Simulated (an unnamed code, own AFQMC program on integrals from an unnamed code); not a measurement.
# TiSi (singlet): AFQMC on the coupled-cluster ladder, def2-SVP, part 2 of 3

unnamed code, Gaussian basis, and an in-house AFQMC program on its integrals; all values are calculated; def2-SVP, frozen cores. Earlier steps stand in the parts before.

### Step 11. Phaseless AFQMC, single-determinant trial on RHF

It reads the integrals that the CCSD(T) run on this determinant wrote.

Launch:

```console
$ afqmc ham --method phaseless --trial hf --walkers 160 --populations 1 --least-time 40 --time-step 0.005 --steps-per-block 20 --equilibration-blocks 160 --max-blocks 600 --target-error 0.00102 --factor-cut 1e-05 --seed 6307 --taylor-order 6
```

Log:

```text
orbitals 35  electrons 4 4  factors 295 of 516
reference energy -1136.90709097 Eh
CCSD correlation -0.24825990 Eh in 20 cycles, weight of the determinant in the CISD state 0.7175
energy of the start -1136.907091 Eh
 block  time / (1/Eh)  mean weight  energy / Eh
     1     0.100  0.9998  -1136.934006
     2     0.200  1.0014  -1136.954527
     3     0.300  1.0012  -1136.975715
     4     0.400  1.0011  -1136.993245
     5     0.500  1.0007  -1137.012255
     6     0.600  0.9996  -1137.025500
     7     0.700  1.0011  -1137.039081
     8     0.800  1.0016  -1137.076021
     9     0.900  1.0011  -1137.094963
    10     1.000  1.0005  -1137.082788
    20     2.000  0.9999  -1137.148559
    39     3.900  0.9997  -1137.148569
    58     5.800  1.0003  -1137.147166
    77     7.700  1.0004  -1137.167768
    96     9.600  1.0009  -1137.108520
   115    11.500  0.9998  -1137.121415
   134    13.400  1.0011  -1137.141935
   153    15.300  0.9988  -1137.157785
   172    17.200  1.0007  -1137.122758
   191    19.100  1.0013  -1137.146193
   210    21.000  0.9988  -1137.122694
   229    22.900  0.9985  -1137.130174
   248    24.800  0.9998  -1137.158624
   267    26.700  0.9998  -1137.144251
   286    28.600  0.9974  -1137.152744
   305    30.500  0.9998  -1137.187975
   324    32.400  1.0009  -1137.181748
   343    34.300  1.0013  -1137.166997
   362    36.200  0.9999  -1137.147808
   381    38.100  1.0003  -1137.162213
   400    40.000  1.0005  -1137.137765
   419    41.900  1.0003  -1137.158818
   438    43.800  1.0002  -1137.140341
   457    45.700  1.0001  -1137.141816
   476    47.600  1.0014  -1137.200822
   495    49.500  1.0026  -1137.140095
   514    51.400  1.0007  -1137.182108
   533    53.300  1.0003  -1137.121031
   552    55.200  1.0010  -1137.196950
   571    57.100  1.0020  -1137.152392
   590    59.000  0.9983  -1137.141886
   609    60.900  1.0006  -1137.154719
   628    62.800  0.9988  -1137.172791
   647    64.700  1.0006  -1137.113180
   666    66.600  0.9990  -1137.089273
   685    68.500  1.0009  -1137.181845
   704    70.400  0.9992  -1137.219530
   723    72.300  0.9990  -1137.105083
   742    74.200  1.0007  -1137.194488
blocks merged  error / Eh  count
     1  0.001362  600
     2  0.001769  300
     4  0.002231  150
     8  0.002712  75
    16  0.003053  37
    32  0.002944  18
    64  0.003547  9
energy -1137.157831 +/- 0.003053 Eh
```

Energy -30943.6410 ± 0.0831 eV. Caveats: constraint bias not in the error; error above the target; large difference.

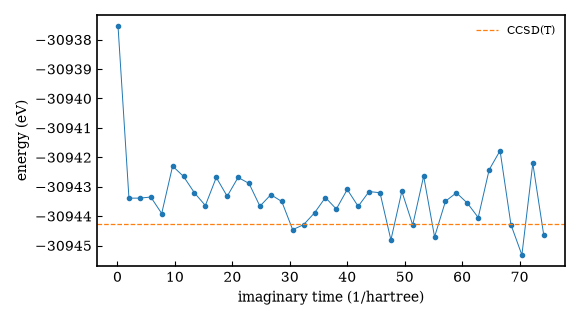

Block energies along the walk.

### Step 12. Free-projection AFQMC, single-determinant trial on RHF (settings varied)

It reads the integrals that the CCSD(T) run on this determinant wrote.

Launch:

```console
$ afqmc ham --method free --trial hf --walkers 20 --time-step 0.01 --max-blocks 30 --target-error 0.00068 --factor-cut 1e-05 --seed 3214 --times 0.0,0.5,1.0,2.0,3.0,4.0 --taylor-order 8
```

Log:

```text
orbitals 35  electrons 4 4  factors 295 of 516
reference energy -1136.90709097 Eh
CCSD correlation -0.24825990 Eh in 20 cycles, weight of the determinant in the CISD state 0.7175
Error: the cluster equations did not converge
```

Hardware: 1 thread of Arm Neoverse V2, shared host.

No energy. The run doesn't count as converged. Caveats: large difference.

### Step 13. Phaseless AFQMC, CISD trial on RHF (settings varied)

It reads the integrals that the CCSD(T) run on this determinant wrote.

Launch:

```console
$ afqmc ham --method phaseless --trial cisd --walkers 160 --populations 1 --least-time 40 --time-step 0.02 --steps-per-block 10 --equilibration-blocks 50 --max-blocks 300 --target-error 0.00068 --factor-cut 0.0001 --seed 4205 --taylor-order 6
```

Log:

```text
orbitals 35  electrons 4 4  factors 250 of 516
reference energy -1136.90709097 Eh
CCSD correlation -0.24825693 Eh in 20 cycles, weight of the determinant in the CISD state 0.7175
energy of the start -1137.155348 Eh
 block  time / (1/Eh)  mean weight  energy / Eh
     1     0.200  0.9996  -1137.151548
     2     0.400  1.0001  -1137.151878
     3     0.600  1.0000  -1137.154308
     4     0.800  0.9988  -1137.156386
     5     1.000  1.0004  -1137.160997
     6     1.200  1.0010  -1137.166971
     7     1.400  1.0020  -1137.167433
     8     1.600  1.0020  -1137.169782
     9     1.800  0.9983  -1137.168277
    10     2.000  1.0007  -1137.167450
    17     3.400  0.9992  -1137.170078
    25     5.000  1.0022  -1137.179514
    33     6.600  0.9999  -1137.178089
    41     8.200  0.9970  -1137.170555
    49     9.800  0.9988  -1137.193919
    57    11.400  0.9978  -1137.169196
    65    13.000  1.0027  -1137.162413
    73    14.600  0.9940  -1137.176575
    81    16.200  1.0007  -1137.175432
    89    17.800  1.0041  -1137.180266
    97    19.400  0.9961  -1137.180699
   105    21.000  1.0074  -1137.179562
   113    22.600  0.9989  -1137.172342
   121    24.200  0.9981  -1137.176065
   129    25.800  1.0033  -1137.170180
   137    27.400  1.0058  -1137.184227
   145    29.000  0.9977  -1137.196990
   153    30.600  1.0030  -1137.184361
   161    32.200  0.9949  -1137.156443
   169    33.800  0.9906  -1137.167813
   177    35.400  1.0010  -1137.167952
   185    37.000  1.0021  -1137.189773
   193    38.600  0.9996  -1137.171115
   201    40.200  0.9979  -1137.184543
   209    41.800  1.0011  -1137.173711
   217    43.400  1.0007  -1137.175328
   225    45.000  0.9964  -1137.185870
   233    46.600  0.9990  -1137.175916
   241    48.200  1.0050  -1137.160081
   249    49.800  0.9997  -1137.176707
   257    51.400  0.9910  -1137.180673
   265    53.000  1.0013  -1137.175567
   273    54.600  1.0031  -1137.187220
   281    56.200  1.0006  -1137.174555
   289    57.800  1.0001  -1137.181222
   297    59.400  1.0007  -1137.173569
   305    61.000  1.0025  -1137.167521
   313    62.600  1.0020  -1137.168194
   321    64.200  1.0025  -1137.172090
   329    65.800  0.9974  -1137.171770
   337    67.400  1.0017  -1137.164653
   345    69.000  0.9962  -1137.162757
blocks merged  error / Eh  count
     1  0.000646  300
     2  0.000837  150
     4  0.001011  75
     8  0.001044  37
    16  0.001161  18
    32  0.001135  9
energy -1137.175544 +/- 0.001161 Eh
```

Energy -30944.1230 ± 0.0316 eV. Caveats: constraint bias not in the error; error above the target; large difference.

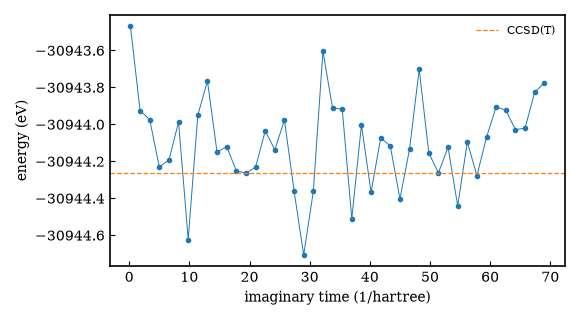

Block energies along the walk.

### Step 14. UHF

The input, in.yaml:

```yaml
crystal:
  periodic: [false, false, false]
  atoms:
    - {symbol: Ti, position_ang: [0.000000, 0.000000, 0.000000]}
    - {symbol: Si, position_ang: [0.000000, 0.000000, 2.187442]}
basis:
  gaussian: {orbitals: def2-SVP}
magnetization: {spin_polarized: true, initial_magnetization: 0}
hamiltonian: {xc: hf}
output: {orbitals: {seedname: orbitals}}
```

Launch:

```console
$ dft run in.yaml --threads 1 --pin off --events-out ev --progress --plain --max-ram 1843MiB
```

Log, cut to the lines that bear on the results:

```text
Functional definition: HF
  name "HF"
  cite "Fock, Z. Phys. 61, 126 (1930) doi:10.1007/BF01340294"
  parent pbe
[...]
516 factors; integrals over basis functions are off by at most 8.2e-4 eV
[...]
mean field -30940.45445550 eV, -1137.0407290464 hartree, gradient 2.3e-6 eV, S^2 2.655514; 21 other end points of the search recorded, 0 dependent functions left out
reference -30940.45445550 eV, -1137.0407290464 hartree; 18, 18 occupied and 31, 31 virtual orbitals, 516 factors
Total energy: -30940.45445550 eV, -1137.0407290464 hartree
```

It took 10 s on 1 thread of Arm Neoverse V2, shared host.

From the report: ⟨S²⟩ of the determinant 2.656 (pure singlet: 0.00). The determinant is far from a pure spin state, so its energy mixes those of several spin states (harmless only where they are near-degenerate, as at dissociation).

### Step 15. CCSD(T) on UHF

in.yaml: that of step 14 with these lines changed.

```diff
@@ -8,3 +8,2 @@
 magnetization: {spin_polarized: true, initial_magnetization: 0}
-hamiltonian: {xc: hf}
-output: {orbitals: {seedname: orbitals}}
+correlation: {method: ccsd_t, electrons: outside_noble_gas, hamiltonian_folder: ham}
```

The command is unchanged.

Log, cut to the lines that bear on the results:

```text
Functional definition: HF
  name "HF"
  cite "Fock, Z. Phys. 61, 126 (1930) doi:10.1007/BF01340294"
  parent pbe
[...]
516 factors; integrals over basis functions are off by at most 8.2e-4 eV
[...]
mean field -30940.45445550 eV, -1137.0407290464 hartree, gradient 3.0e-6 eV, S^2 2.655514; 59 other end points of the search recorded, 0 dependent functions left out
determinant -30940.45445550 eV, -1137.0407290464 hartree, with singles and doubles -30943.67399119 eV, -1137.1590448005 hartree
[...]
second order -2.38336889 eV of doubles, -0.00000000 eV of singles
cycle   1  -3.58722573 eV  change   -2.1e-6 eV  update   4.5e-6
cycle   2  -3.58722843 eV  change   -2.7e-6 eV  update   3.9e-6
perturbative correction -0.27050359 eV, -0.0099408234 hartree
WARN: the results are in doubt because among natural orbitals full CI differs from the method by -0.174 eV
Total energy: -30944.10423979 eV, -1137.1748561451 hartree
In doubt: among natural orbitals full CI differs from the method by -0.174 eV
```

Wall time 53 s (1 thread of Arm Neoverse V2, shared host).

From the report: ⟨S²⟩ of the determinant 2.550 (pure singlet: 0.00); correlation -3.8577 eV; T1 0.104; largest double amplitude 0.17. The determinant is far from a pure spin state, so its energy mixes those of several spin states (harmless only where they are near-degenerate, as at dissociation). Mind the lines of doubt at the end of the log.

This run also writes the integrals to the folder ham.

### Step 16. CCSDT(Q) on UHF

in.yaml: that of step 15 with these lines changed.

```diff
@@ -8,2 +8,2 @@
 magnetization: {spin_polarized: true, initial_magnetization: 0}
-correlation: {method: ccsd_t, electrons: outside_noble_gas, hamiltonian_folder: ham}
+correlation: {method: ccsdt_q, electrons: outside_noble_gas}
```

Same command.

Log, cut to the lines that bear on the results:

```text
Functional definition: HF
  name "HF"
  cite "Fock, Z. Phys. 61, 126 (1930) doi:10.1007/BF01340294"
  parent pbe
[...]
851 factors; integrals over basis functions are off by at most 1.1e-7 eV
[...]
mean field -30940.45448103 eV, -1137.0407299847 hartree, gradient 2.0e-6 eV, S^2 2.655514; 58 other end points of the search recorded, 0 dependent functions left out
determinant -30940.45448103 eV, -1137.0407299847 hartree, with singles and doubles -30943.67403095 eV, -1137.1590462619 hartree
[...]
second order -2.38338074 eV of doubles, -0.00000000 eV of singles
cycle   1  -2.82783473 eV  change   -4.4e-1 eV  update   9.6e-2
[...]
cycle  57  -4.09403377 eV  change   -1.3e-7 eV  update   1.5e-7
perturbative correction -0.07344988 eV, -0.0026992334 hartree
WARN: the results are in doubt because among natural orbitals full CI differs from the method by -0.143 eV
Total energy: -30944.41401818 eV, -1137.1862402908 hartree
In doubt: among natural orbitals full CI differs from the method by -0.143 eV
```

Run time: 97 s. Hardware: 1 thread of Arm Neoverse V2, shared host.

From the report: ⟨S²⟩ of the determinant 2.550 (pure singlet: 0.00); correlation -4.1675 eV; T1 0.154; largest double amplitude 0.22. The determinant is far from a pure spin state, so its energy mixes those of several spin states (harmless only where they are near-degenerate, as at dissociation). Mind the lines of doubt at the end of the log.

### Step 17. Phaseless AFQMC, CISD trial on UHF

It reads the integrals that the CCSD(T) run on this determinant wrote.

Launch:

```console
$ afqmc ham --method phaseless --trial cisd --walkers 80 --populations 1 --least-time 40 --time-step 0.005 --steps-per-block 50 --equilibration-blocks 40 --max-blocks 300 --target-error 0.00034 --factor-cut 1e-05 --start spin_pure --seed 4219 --release-times 0.24,0.51,0.99,1.62,2.4 --release-step 0.03 --release-every 4 --taylor-order 6
```

Log:

```text
orbitals 35  electrons 4 4  factors 295 of 516
reference energy -1137.03308711 Eh
CCSD correlation -0.13182807 Eh in 24 cycles, weight of the determinant in the CISD state 0.6686
energy of the start -1137.106199 Eh
 block  time / (1/Eh)  mean weight  energy / Eh
     1     0.250  1.0012  -1137.130642
     2     0.500  1.0002  -1137.144297
     3     0.750  1.0004  -1137.152360
     4     1.000  0.9996  -1137.157637
     5     1.250  1.0006  -1137.169944
     6     1.500  1.0000  -1137.170498
     7     1.750  1.0002  -1137.171547
     8     2.000  0.9992  -1137.169488
     9     2.250  1.0004  -1137.170499
    10     2.500  0.9985  -1137.171476
    17     4.250  1.0002  -1137.185663
    25     6.250  1.0004  -1137.190865
    33     8.250  0.9987  -1137.191039
    41    10.250  1.0000  -1137.192422
    49    12.250  1.0007  -1137.195114
    57    14.250  1.0006  -1137.199770
    65    16.250  1.0001  -1137.204533
    73    18.250  0.9998  -1137.171537
    81    20.250  0.9989  -1137.180258
    89    22.250  0.9999  -1137.186938
    97    24.250  1.0004  -1137.183002
   105    26.250  1.0002  -1137.183608
   113    28.250  1.0001  -1137.179992
   121    30.250  1.0003  -1137.182651
   129    32.250  0.9989  -1137.192916
   137    34.250  0.9924  -1137.180395
   145    36.250  0.9954  -1137.172357
   153    38.250  1.0019  -1137.182167
   161    40.250  0.9995  -1137.178946
   169    42.250  0.9976  -1137.168701
   177    44.250  1.0019  -1137.196667
   185    46.250  0.9998  -1137.192635
   193    48.250  1.0012  -1137.184007
   201    50.250  1.0011  -1137.181770
   209    52.250  0.9998  -1137.173577
   217    54.250  0.9894  -1137.201709
   225    56.250  1.0018  -1137.194876
   233    58.250  0.9992  -1137.172674
   241    60.250  1.0009  -1137.171840
   249    62.250  0.9979  -1137.180742
   257    64.250  0.9999  -1137.186765
   265    66.250  0.9989  -1137.191979
   273    68.250  0.9985  -1137.193412
   281    70.250  1.0010  -1137.190978
   289    72.250  0.9994  -1137.189373
   297    74.250  1.0018  -1137.176366
   305    76.250  1.0010  -1137.195274
   313    78.250  0.9976  -1137.194938
   321    80.250  1.0012  -1137.189196
   329    82.250  0.9982  -1137.179765
   337    84.250  1.0002  -1137.190975
blocks merged  error / Eh  count
     1  0.000560  300
     2  0.000696  150
     4  0.000886  75
     8  0.001141  37
    16  0.001306  18
    32  0.000955  9
released: time / (1/Eh)  energy / Eh  error  mean overlap
  0.24  -1137.187135  0.001911  0.9938
  0.51  -1137.188496  0.001436  0.9905
  0.99  -1137.188093  0.001487  0.9872
  1.62  -1137.192555  0.002054  0.9632
  2.40  -1137.193109  0.002325  0.9541
energy -1137.185237 +/- 0.001306 Eh
```

Energy -30944.3867 ± 0.0355 eV. The run doesn't count as converged. Caveats: constraint bias not in the error; error above the target; large difference.

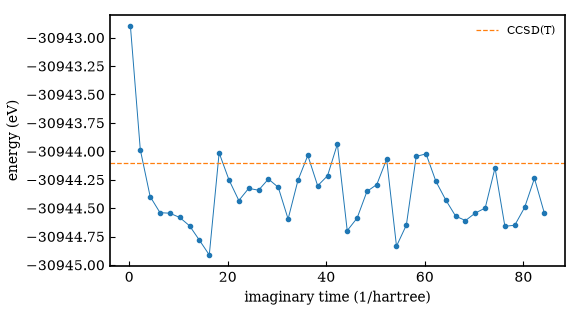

Block energies along the walk.

(Part 2 of 3 ends here.)
